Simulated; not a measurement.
Molecular dynamics, with input and output: SiPH5O2

System: SiPH5O2.
Method: RKS BLYP-d3bjatm/6-31G*.

The geometry comes from this level: PBE0-D4/def2-TZVP. Figures and captions count atoms from 1; the log counts them from 0 in places.

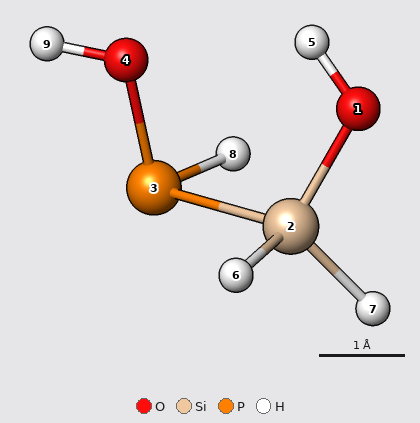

*The starting structure (ball-and-stick view, seen at a tilt; atoms are numbered from 1 in the order of the input).*

Key numbers:

- outcome: finished
- mean temperature over the second half: 349 K
- trajectory: 30 steps, 15 fs
- ensemble: nvt_langevin
- temperature in the input: 500 K
- time step: 0.5 fs
- potential energy (last step): −21340.5603 eV
- mean-field energy (last step): −21340.1255 eV
- dispersion energy (last step): −0.4348 eV
- SCF solution under orbital rotations (last step): stable
- largest force (length of the vector) (last step): 2.431 eV/Å
- dipole moment (last step): 1.92 D
- hardware: 2 threads of Arm Neoverse V1, 23 GiB of memory available, shared host
- wall time: 44 s (CPU time 84 s)
- peak memory: 0.11 GiB

Remarks:

So short a trajectory is not equilibrated. The logged temperature at the start can lie below the typed one, since it is counted over all degrees of freedom. The temperature stays far from the 500 K of the thermostat over the second half: the run isn't equilibrated.

Input:
```yaml
crystal:
  periodic: [false, false, false]
  atoms:
    - {symbol: O, position_ang: [-0.981315, 0.748180, -1.259536]}
    - {symbol: Si, position_ang: [0.433506, 0.977709, -0.449699]}
    - {symbol: P, position_ang: [0.898015, -0.879949, 0.758532]}
    - {symbol: O, position_ang: [-0.718365, -1.189693, 1.099907]}
    - {symbol: H, position_ang: [-1.618575, 0.199288, -0.794141]}
    - {symbol: H, position_ang: [0.333588, 2.124330, 0.494300]}
    - {symbol: H, position_ang: [1.509217, 1.242814, -1.437084]}
    - {symbol: H, position_ang: [1.028750, -1.694859, -0.405189]}
    - {symbol: H, position_ang: [-0.796322, -1.574119, 1.975908]}
basis:
  gaussian: {orbitals: "6-31G*"}
hamiltonian: {xc: {name: BLYP}, dispersion: d3bjatm}
md: {timestep: 0.5 fs, n_steps: 30, ensemble: nvt_langevin, temperature: 500, initial_velocities: maxwell_boltzmann, friction: 0.01, seed: 800}
```

Launched with:
```bash
dft run in.yaml --threads 2 --pin off --events-out ev --progress --plain --max-ram 4352MiB
```

Log:
```
Functional definition: BLYP
  name "BLYP"
  cite "Becke, Phys. Rev. A 38, 3098 (1988) doi:10.1103/PhysRevA.38.3098"
  cite "Lee, Yang & Parr, Phys. Rev. B 37, 785 (1988) doi:10.1103/PhysRevB.37.785"
  parameter beta = 0.0042
  parameter a = 0.04918
  parameter b = 0.132
  parameter c = 0.2533
  parameter d = 0.349
  exchange = b88_x(beta = beta)
  correlation = lyp_c(a = a, b = b, c = c, d = d)
914 factors; their error is unknown
mean field evaluation 1: about -21330.6671 eV, gradient 7.5e1 eV
mean field evaluation 2: about -21266.0148 eV, gradient 1.9e2 eV
mean field evaluation 4: about -21340.1689 eV, gradient 8.0e0 eV
mean field evaluation 8: about -21340.3678 eV, gradient 2.6e-1 eV
mean field evaluation 16: about -21340.3095 eV, gradient 6.5e-5 eV
mean field -21340.30952111 eV, -784.2419099197 hartree, gradient 1.0e-5 eV, S^2 0.000000; 0 other end points of the search recorded, 0 dependent functions left out
the calculation of the forces begins
reference -21340.30984456 eV, -784.2419218062 hartree; 25, 25 occupied and 53, 53 virtual orbitals, 914 factors
md step     0: t =     0.00 fs  T =   444.4 K  F+E_penalty+E_count = -21340.74147077 eV  E_kin = 0.517040 eV  (27 SCF iters)
these checks for a lower state are left out or cut short: starts, cluster_reference, orbital_swaps, neighbouring_geometries, increment
914 factors; their error is unknown
mean field -21340.28418543 eV, -784.2409788505 hartree, gradient 1.9e-5 eV, S^2 0.000000; 0 other end points of the search recorded, 0 dependent functions left out
the calculation of the forces begins
reference -21340.28450812 eV, -784.2409907092 hartree; 25, 25 occupied and 53, 53 virtual orbitals, 914 factors
md step     1: t =     0.50 fs  T =   430.8 K  F+E_penalty+E_count = -21340.71673673 eV  E_kin = 0.501119 eV  (28 SCF iters)
[... from here on the SCF iterations and repeated set-up lines of each step are left out, up to the last step ...]
md step     2: t =     1.00 fs  T =   441.0 K  F+E_penalty+E_count = -21340.68792348 eV  E_kin = 0.512993 eV  (30 SCF iters)
md step     3: t =     1.50 fs  T =   428.4 K  F+E_penalty+E_count = -21340.66928970 eV  E_kin = 0.498358 eV  (30 SCF iters)
md step     4: t =     2.00 fs  T =   442.8 K  F+E_penalty+E_count = -21340.66630580 eV  E_kin = 0.515088 eV  (30 SCF iters)
md step     5: t =     2.50 fs  T =   449.8 K  F+E_penalty+E_count = -21340.66866197 eV  E_kin = 0.523262 eV  (30 SCF iters)
md step     6: t =     3.00 fs  T =   458.9 K  F+E_penalty+E_count = -21340.66641359 eV  E_kin = 0.533819 eV  (30 SCF iters)
md step     7: t =     3.50 fs  T =   426.3 K  F+E_penalty+E_count = -21340.65547279 eV  E_kin = 0.495885 eV  (30 SCF iters)
md step     8: t =     4.00 fs  T =   416.7 K  F+E_penalty+E_count = -21340.63302707 eV  E_kin = 0.484806 eV  (30 SCF iters)
md step     9: t =     4.50 fs  T =   402.5 K  F+E_penalty+E_count = -21340.60297282 eV  E_kin = 0.468284 eV  (30 SCF iters)
md step    10: t =     5.00 fs  T =   378.1 K  F+E_penalty+E_count = -21340.57221454 eV  E_kin = 0.439815 eV  (30 SCF iters)
md step    11: t =     5.50 fs  T =   372.9 K  F+E_penalty+E_count = -21340.54740392 eV  E_kin = 0.433764 eV  (28 SCF iters)
md step    12: t =     6.00 fs  T =   375.5 K  F+E_penalty+E_count = -21340.53338992 eV  E_kin = 0.436782 eV  (29 SCF iters)
md step    13: t =     6.50 fs  T =   363.7 K  F+E_penalty+E_count = -21340.53123771 eV  E_kin = 0.423150 eV  (29 SCF iters)
md step    14: t =     7.00 fs  T =   394.2 K  F+E_penalty+E_count = -21340.53868104 eV  E_kin = 0.458585 eV  (30 SCF iters)
md step    15: t =     7.50 fs  T =   382.8 K  F+E_penalty+E_count = -21340.54748249 eV  E_kin = 0.445349 eV  (30 SCF iters)
md step    16: t =     8.00 fs  T =   380.8 K  F+E_penalty+E_count = -21340.55108774 eV  E_kin = 0.442972 eV  (30 SCF iters)
md step    17: t =     8.50 fs  T =   354.9 K  F+E_penalty+E_count = -21340.54934415 eV  E_kin = 0.412873 eV  (30 SCF iters)
md step    18: t =     9.00 fs  T =   325.3 K  F+E_penalty+E_count = -21340.54227022 eV  E_kin = 0.378425 eV  (28 SCF iters)
md step    19: t =     9.50 fs  T =   315.9 K  F+E_penalty+E_count = -21340.53073321 eV  E_kin = 0.367516 eV  (30 SCF iters)
md step    20: t =    10.00 fs  T =   308.3 K  F+E_penalty+E_count = -21340.52058655 eV  E_kin = 0.358704 eV  (30 SCF iters)
md step    21: t =    10.50 fs  T =   319.7 K  F+E_penalty+E_count = -21340.51828593 eV  E_kin = 0.371933 eV  (30 SCF iters)
md step    22: t =    11.00 fs  T =   322.7 K  F+E_penalty+E_count = -21340.52981362 eV  E_kin = 0.375427 eV  (29 SCF iters)
md step    23: t =    11.50 fs  T =   331.9 K  F+E_penalty+E_count = -21340.55368940 eV  E_kin = 0.386096 eV  (30 SCF iters)
md step    24: t =    12.00 fs  T =   353.6 K  F+E_penalty+E_count = -21340.57798321 eV  E_kin = 0.411404 eV  (30 SCF iters)
md step    25: t =    12.50 fs  T =   392.4 K  F+E_penalty+E_count = -21340.59410994 eV  E_kin = 0.456476 eV  (30 SCF iters)
md step    26: t =    13.00 fs  T =   395.0 K  F+E_penalty+E_count = -21340.59892064 eV  E_kin = 0.459551 eV  (30 SCF iters)
md step    27: t =    13.50 fs  T =   394.5 K  F+E_penalty+E_count = -21340.59310771 eV  E_kin = 0.458988 eV  (28 SCF iters)
md step    28: t =    14.00 fs  T =   344.9 K  F+E_penalty+E_count = -21340.58062975 eV  E_kin = 0.401257 eV  (30 SCF iters)
md step    29: t =    14.50 fs  T =   326.4 K  F+E_penalty+E_count = -21340.56862304 eV  E_kin = 0.379693 eV  (30 SCF iters)
these checks for a lower state are left out or cut short: starts, cluster_reference, orbital_swaps, neighbouring_geometries, increment
914 factors; their error is unknown
mean field -21340.12520527 eV, -784.2351364373 hartree, gradient 2.0e-5 eV, S^2 0.000000; 0 other end points of the search recorded, 0 dependent functions left out
the calculation of the forces begins
reference -21340.12552554 eV, -784.2351482069 hartree; 25, 25 occupied and 53, 53 virtual orbitals, 914 factors
914 factors; their error is unknown
mean field evaluation 256: about -21340.1782 eV, gradient 1.4e0 eV
mean field -21340.12520527 eV, -784.2351364373 hartree, gradient 2.0e-5 eV, S^2 0.000000; 1 other end points of the search recorded, 0 dependent functions left out
the calculation of the forces begins
reference -21340.12552554 eV, -784.2351482069 hartree; 25, 25 occupied and 53, 53 virtual orbitals, 914 factors
md step    30: t =    15.00 fs  T =   334.7 K  F+E_penalty+E_count = -21340.56000815 eV  E_kin = 0.389340 eV  (29 SCF iters)
```

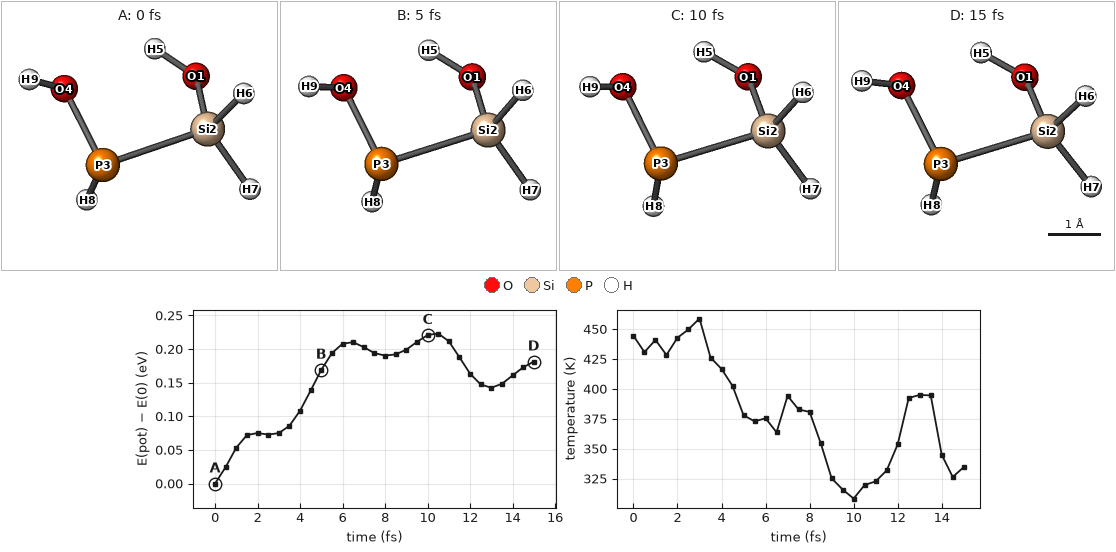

*Frames of the molecular dynamics (ball-and-stick, seen at a tilt) above the curves, on which the letters mark them.*

The trajectory kept here has 31 frames over 15 fs. The temperature starts at 444 K, ranges from 308 to 459 K and averages 349 K over the second half. The potential energy ends 0.181 eV above its first value. After an unweighted best fit of the last frame on the first, the root-mean-square displacement is 0.12 Å.

```
Total energy: -21340.56032841 eV, -784.2511269178 hartree
Atom 0 at    -0.998284     0.540537    -1.214850 Å, force     0.811275     0.929517    -0.129946 eV/Å
Atom 1 at     0.451984     1.030177    -0.405040 Å, force    -1.870787    -0.997713    -1.189134 eV/Å
Atom 2 at     0.855796    -0.851373     0.754469 Å, force     1.205624     0.035924     1.453600 eV/Å
Atom 3 at    -0.790340    -1.227199     1.071389 Å, force    -0.309635    -0.817467     1.021606 eV/Å
Atom 4 at    -1.568422    -0.083892    -0.731237 Å, force     0.073340    -0.109926     0.397031 eV/Å
Atom 5 at     0.265772     2.188281     0.464788 Å, force    -0.020999     0.548211     0.457640 eV/Å
Atom 6 at     1.421146     1.344451    -1.483488 Å, force     0.270086     0.008227     0.011851 eV/Å
Atom 7 at     1.207696    -1.561359    -0.419696 Å, force    -0.267842    -0.441848    -0.483350 eV/Å
Atom 8 at    -0.813372    -1.719072     1.968819 Å, force     0.108937     0.845075    -1.539298 eV/Å
Dipole moment:     0.059776    -0.183572     0.350720 e Å
```

Trajectory as extended XYZ (Å, eV, eV/Å), 11 of the 31 frames kept, from step=0 to step=30:
```
9
Properties=species:S:1:pos:R:3:forces:R:3 step=0 time_fs=0.0 energy=-21340.74147 temperature=444.4
O    -0.9813    0.7482   -1.2595   -0.3169   0.3605  -1.0264
Si    0.4335    0.9777   -0.4497    0.5419   0.2418   0.3622
P     0.8980   -0.8799    0.7585    1.2331   0.0647   0.1718
O    -0.7184   -1.1897    1.0999   -1.2062   0.2023  -0.5683
H    -1.6186    0.1993   -0.7941   -0.5499  -0.5203   0.4695
H     0.3336    2.1243    0.4943    0.0553   0.1747   0.1619
H     1.5092    1.2428   -1.4371    0.1525   0.0447  -0.1282
H     1.0288   -1.6949   -0.4052    0.1317  -0.2204  -0.2792
H    -0.7963   -1.5741    1.9759   -0.0414  -0.3481   0.8366
9
Properties=species:S:1:pos:R:3:forces:R:3 step=3 time_fs=1.5 energy=-21340.66929 temperature=428.4
O    -0.9777    0.7290   -1.2539   -0.4437   0.2616  -0.9232
Si    0.4373    0.9862   -0.4489    0.4614   0.4149   0.5179
P     0.8902   -0.8784    0.7585    1.4827   0.5702   0.4579
O    -0.7205   -1.1906    1.0965   -1.1485   0.7020  -1.9176
H    -1.6077    0.1626   -0.7904   -0.3776  -0.3823   0.3795
H     0.3092    2.1356    0.5215    0.1287  -0.0532  -0.1205
H     1.5024    1.2470   -1.4605    0.0712   0.0729   0.0212
H     1.0546   -1.6482   -0.4007    0.1116  -0.5835  -0.7008
H    -0.7394   -1.5624    1.9517   -0.2859  -1.0026   2.2858
9
Properties=species:S:1:pos:R:3:forces:R:3 step=6 time_fs=3.0 energy=-21340.66641 temperature=458.9
O    -0.9766    0.7085   -1.2498   -0.8150  -0.1311  -0.5289
Si    0.4413    0.9948   -0.4471    0.2847   0.5434   0.5733
P     0.8818   -0.8770    0.7596    1.7514   0.8443   0.4841
O    -0.7255   -1.1909    1.0907   -1.1922  -0.0347  -0.3712
H    -1.6081    0.1207   -0.7810    0.1558   0.0885   0.0498
H     0.2838    2.1497    0.5494    0.2140  -0.2756  -0.4065
H     1.4976    1.2469   -1.4874   -0.0497   0.0985   0.2139
H     1.0766   -1.6102   -0.4092    0.0832  -0.7320  -0.8475
H    -0.6884   -1.5737    1.9713   -0.4322  -0.4012   0.8328
9
Properties=species:S:1:pos:R:3:forces:R:3 step=9 time_fs=4.5 energy=-21340.60297 temperature=402.5
O    -0.9783    0.6863   -1.2455   -0.7437  -0.1750  -0.3547
Si    0.4454    1.0021   -0.4452    0.0071   0.5877   0.5185
P     0.8745   -0.8750    0.7608    2.0024   0.8281   0.2416
O    -0.7316   -1.1928    1.0843   -1.0384  -0.9447   1.6431
H    -1.6065    0.0878   -0.7757    0.3171   0.2331  -0.0172
H     0.2615    2.1608    0.5721    0.2872  -0.4293  -0.6204
H     1.4889    1.2502   -1.5145   -0.1424   0.1160   0.3837
H     1.1019   -1.5870   -0.4283   -0.0001  -0.6426  -0.6406
H    -0.6502   -1.5890    2.0114   -0.6892   0.4265  -1.1540
9
Properties=species:S:1:pos:R:3:forces:R:3 step=12 time_fs=6.0 energy=-21340.53339 temperature=375.5
O    -0.9835    0.6630   -1.2401   -0.3401   0.0908  -0.3796
Si    0.4481    1.0087   -0.4429   -0.3451   0.4822   0.3866
P     0.8671   -0.8719    0.7620    2.2732   0.5878  -0.2642
O    -0.7379   -1.1940    1.0795   -0.8957  -1.2513   2.3029
H    -1.6035    0.0586   -0.7790    0.1924   0.0977   0.1365
H     0.2510    2.1645    0.5826    0.3048  -0.4477  -0.6905
H     1.4754    1.2606   -1.5307   -0.1539   0.1242   0.4469
H     1.1333   -1.5766   -0.4600   -0.1624  -0.3616  -0.1099
H    -0.6272   -1.5942    2.0272   -0.8731   0.6779  -1.8287
9
Properties=species:S:1:pos:R:3:forces:R:3 step=15 time_fs=7.5 energy=-21340.54748 temperature=382.8
O    -0.9892    0.6396   -1.2339    0.2178   0.5012  -0.4755
Si    0.4505    1.0153   -0.4375   -0.7493   0.2372   0.1075
P     0.8615   -0.8683    0.7628    2.4167   0.3041  -0.6937
O    -0.7450   -1.1967    1.0779   -0.8080  -0.9152   1.4681
H    -1.5950    0.0294   -0.7823   -0.0695  -0.1785   0.3781
H     0.2420    2.1658    0.5745    0.3010  -0.3414  -0.5977
H     1.4605    1.2693   -1.5375   -0.1077   0.1350   0.4484
H     1.1652   -1.5746   -0.4923   -0.3394  -0.0719   0.4126
H    -0.6230   -1.5905    2.0000   -0.8616   0.3294  -1.0479
9
Properties=species:S:1:pos:R:3:forces:R:3 step=18 time_fs=9.0 energy=-21340.54227 temperature=325.3
O    -0.9943    0.6175   -1.2292    0.5278   0.6871  -0.3786
Si    0.4539    1.0205   -0.4303   -1.1292  -0.0655  -0.2339
P     0.8580   -0.8644    0.7637    2.4063   0.0174  -0.9186
O    -0.7523   -1.2013    1.0784   -0.8239  -0.0785  -0.4334
H    -1.5875   -0.0037   -0.7786   -0.0768  -0.2140   0.4325
H     0.2447    2.1659    0.5598    0.2589  -0.1753  -0.4277
H     1.4526    1.2761   -1.5343   -0.0528   0.1352   0.4118
H     1.1891   -1.5789   -0.5171   -0.4764   0.1548   0.7951
H    -0.6404   -1.5851    1.9561   -0.6339  -0.4613   0.7530
9
Properties=species:S:1:pos:R:3:forces:R:3 step=21 time_fs=10.5 energy=-21340.51829 temperature=319.7
O    -0.9979    0.5971   -1.2249    0.3004   0.3808  -0.0098
Si    0.4557    1.0237   -0.4228   -1.3605  -0.3839  -0.6732
P     0.8569   -0.8598    0.7629    2.2051  -0.1620  -0.7225
O    -0.7608   -1.2064    1.0787   -0.7315   0.6000  -1.8472
H    -1.5954   -0.0378   -0.7675    0.3799   0.2250   0.1572
H     0.2494    2.1626    0.5368    0.1917   0.0852  -0.1595
H     1.4473    1.2900   -1.5325   -0.0564   0.0944   0.4276
H     1.2014   -1.5739   -0.5196   -0.5237   0.1909   0.8395
H    -0.6724   -1.5960    1.9287   -0.4049  -1.0303   1.9879
9
Properties=species:S:1:pos:R:3:forces:R:3 step=24 time_fs=12.0 energy=-21340.57798 temperature=353.6
O    -0.9984    0.5782   -1.2218    0.1979   0.2618   0.1842
Si    0.4560    1.0272   -0.4157   -1.4846  -0.7341  -1.0621
P     0.8558   -0.8564    0.7606    1.9545  -0.1803  -0.1525
O    -0.7697   -1.2117    1.0759   -0.5244   0.1900  -0.9151
H    -1.5961   -0.0637   -0.7567    0.6115   0.4492   0.0176
H     0.2571    2.1596    0.5127    0.0993   0.3904   0.1483
H     1.4433    1.3093   -1.5235   -0.0398   0.0462   0.3989
H     1.2098   -1.5643   -0.4963   -0.5008   0.0592   0.5637
H    -0.7170   -1.6351    1.9371   -0.3136  -0.4823   0.8169
9
Properties=species:S:1:pos:R:3:forces:R:3 step=27 time_fs=13.5 energy=-21340.59311 temperature=394.5
O    -0.9984    0.5591   -1.2188    0.3977   0.4734   0.1324
Si    0.4549    1.0289   -0.4099   -1.6598  -0.9412  -1.2545
P     0.8553   -0.8537    0.7574    1.6056  -0.0863   0.6646
O    -0.7802   -1.2191    1.0731   -0.3835  -0.5716   0.5728
H    -1.5861   -0.0778   -0.7449    0.4691   0.3025   0.1142
H     0.2643    2.1696    0.4861    0.0236   0.5589   0.3724
H     1.4303    1.3295   -1.5094    0.0836   0.0112   0.2563
H     1.2140   -1.5580   -0.4573   -0.4068  -0.1878   0.0542
H    -0.7661   -1.6847    1.9619   -0.1297   0.4408  -0.9125
9
Properties=species:S:1:pos:R:3:forces:R:3 step=30 time_fs=15.0 energy=-21340.56001 temperature=334.7
O    -0.9983    0.5405   -1.2148    0.8113   0.9295  -0.1299
Si    0.4520    1.0302   -0.4050   -1.8708  -0.9977  -1.1891
P     0.8558   -0.8514    0.7545    1.2056   0.0359   1.4536
O    -0.7903   -1.2272    1.0714   -0.3096  -0.8175   1.0216
H    -1.5684   -0.0839   -0.7312    0.0733  -0.1099   0.3970
H     0.2658    2.1883    0.4648   -0.0210   0.5482   0.4576
H     1.4211    1.3445   -1.4835    0.2701   0.0082   0.0119
H     1.2077   -1.5614   -0.4197   -0.2678  -0.4418  -0.4834
H    -0.8134   -1.7191    1.9688    0.1089   0.8451  -1.5393
```
